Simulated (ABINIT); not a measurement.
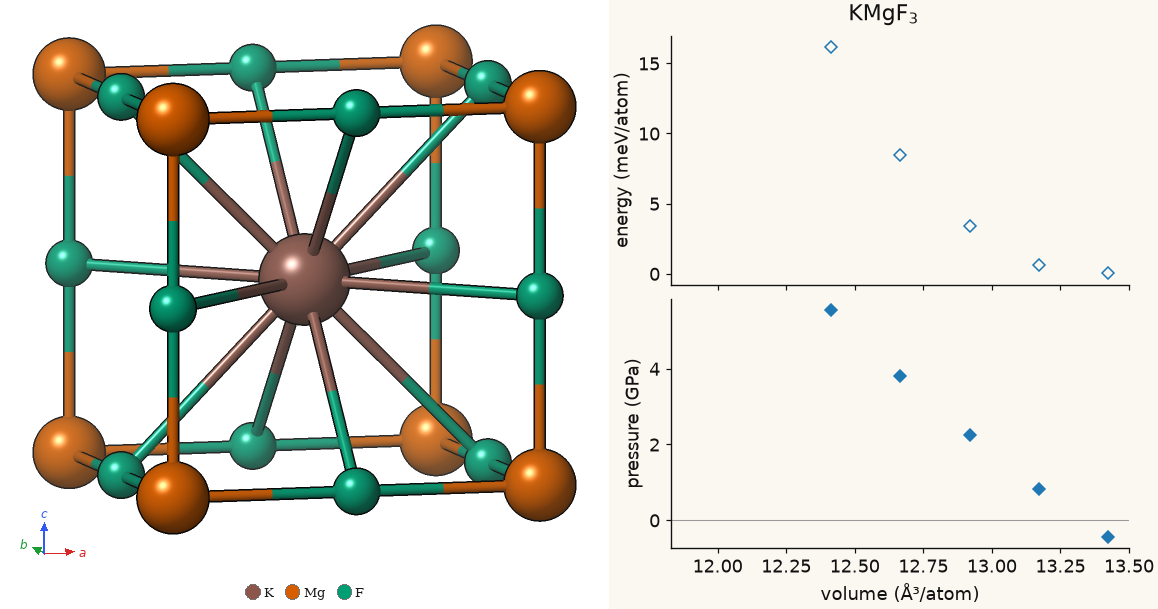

The picture above shows the energy and pressure against volume for KMgF₃, space group Pm-3m (No. 221). The conventional cell is drawn beside the plot.

Structure:
```yaml
crystal:
  lattice:
    - [3.98590, 0.00000, 0.00000]
    - [0.00000, 3.98590, 0.00000]
    - [0.00000, 0.00000, 3.98590]
  atoms:
    - { symbol: K, position: [0.50000, 0.50000, 0.50000] }
    - { symbol: Mg, position: [0.00000, 0.00000, 0.00000] }
    - { symbol: F, position: [0.00000, 0.00000, 0.50000] }
    - { symbol: F, position: [0.00000, 0.50000, 0.00000] }
    - { symbol: F, position: [0.50000, 0.00000, 0.00000] }
```

Computed with ABINIT 10.8.3: plane-wave DFT, no spin polarisation; energies at scaled volumes of the given cell, shape and fractions fixed, counted from the fit's minimum, third-order Birch-Murnaghan fit. Level: PBE.

```csv
setting,value
k mesh,7×7×7
occupations,Fermi–Dirac
smearing width,0.05 eV
potentials,JTH PAW PBE v2.0
wave cutoff,625.9 eV
program settings,ecut fine grid 1224.51 eV
```

The points at volume 11.91 Å³/atom and 12.16 Å³/atom are left out of the plot. What values does the calculation give there?

```tsv
volume (Å³/atom)	energy (meV/atom)	pressure (GPa)
11.91	40.70	9.67
12.16	26.79	7.50
```

Caveats: the fit and the printed pressures don't fully agree, or the minimum lies near the end of the range; pressures at fixed basis lie under the slope of the energies.

Time and hardware: the PBE equation of state behind this (5 atoms in its input) took 4.8 min on one thread of Arm Neoverse V1. The command was `abinit run.abi > log 2>&1`. The host was shared with other jobs.
